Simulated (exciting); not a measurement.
Consider Al2O3, space group P-6m2.

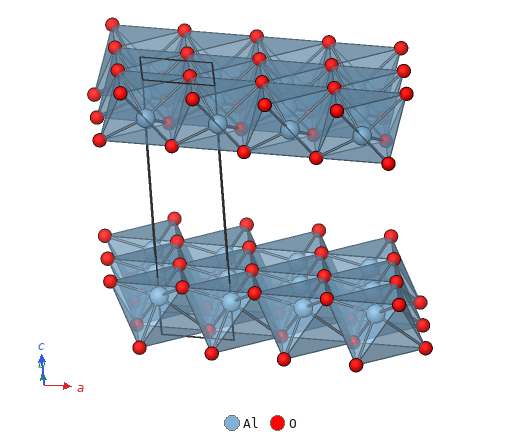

The structure (aluminium light blue, oxygen red). 3×2×1 cells are drawn. Some periodic images of atoms are drawn too.

```cif
data_structure
_symmetry_space_group_name_H-M 'P 1'
_symmetry_Int_Tables_number 1
_cell_length_a 2.8843
_cell_length_b 2.8843
_cell_length_c 9.3368
_cell_angle_alpha 90.000
_cell_angle_beta 90.000
_cell_angle_gamma 120.000
_cell_volume 67.27
loop_
_atom_site_label
_atom_site_type_symbol
_atom_site_fract_x
_atom_site_fract_y
_atom_site_fract_z
_atom_site_occupancy
Al1 Al 0.00000 0.00000 0.85001 1
Al2 Al 0.00000 0.00000 0.14999 1
O3 O 0.33333 0.66667 0.77768 1
O4 O 0.66667 0.33333 0.00000 1
O5 O 0.33333 0.66667 0.22232 1
```

Absorber: atom 4, with 6 Al at 2.18 Å (trigonal prismatic, site symmetry -6m2). Method: exciting, all-electron LAPW+lo, LDA, exchange and screened direct term (singlet BSE), 6×6×1 shifted k points, 25 conduction bands, |G+q| up to 3 bohr⁻¹, full RPA screening with nempty = 50, Lorentzian half width 0.45 eV.

**Question.** Predict the O K near-edge structure at this level.

Bound core exciton? Yes on this mesh: the first bright state (over 5 % of the brightest) lies at -0.60 eV from the Kohn–Sham onset and at -0.92 eV from the lowest bare transition of its own mesh; weaker or dark states reach down to -1.45 eV. Maxima (height): -0.3 eV (1.28), 2.6 eV (0.84), 5.0 eV (0.94) and 9.6 eV (0.27).

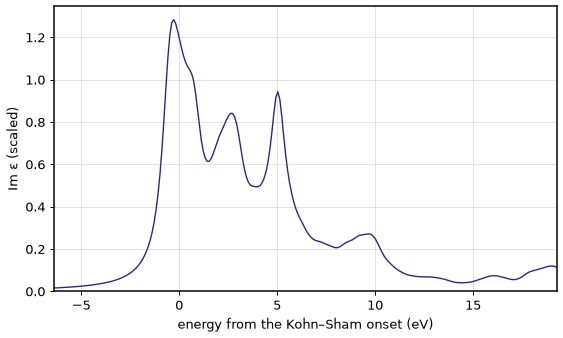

Energy from the Kohn–Sham onset, core level to the lowest empty state found on the meshes used; Im ε in relative units.

Binding energies aren't converged on 36 k points, and fine structure above the first lines is partly noise of the mesh. The kernel cutoff is low for a compact core orbital, so the effect of exchange is a lower bound. The zero comes from the unshifted 6×6×2 ground-state mesh; it is exact only where the band minimum lies on that mesh. The structure is a Materials Project entry, computed there, and may be a hypothetical form.

Wall times in the study that this comes from, which may hold more runs than are used here (exciting, LDA, LAPW, Al2O3, 5 atoms), all on 2 MPI ranks of Arm Neoverse V1, shared host:

| run | k-mesh | empty bands | runs | wall time |
| --- | --- | --- | --- | --- |
| SCF | 6×6×2 | – | 2 | 4.3 to 4.7 min each |
| core-level BSE | 6×6×1 | 25 | 1 | 20 min |

Each time is that of one step. Some steps read the files of earlier runs, which need not all be listed here.

[Banner, clock and machine lines of the logs are left out without a mark of their own.]

[Logs are printed without paths, hosts, clocks, repeated set-up lines and the standing remarks that a program may print on its own settings, such as how far it seeks lower states.]

[Hosts, paths, dates, database ids (printed as entryN), source tags and the programs' standing remarks are cut or masked in the printed files.]
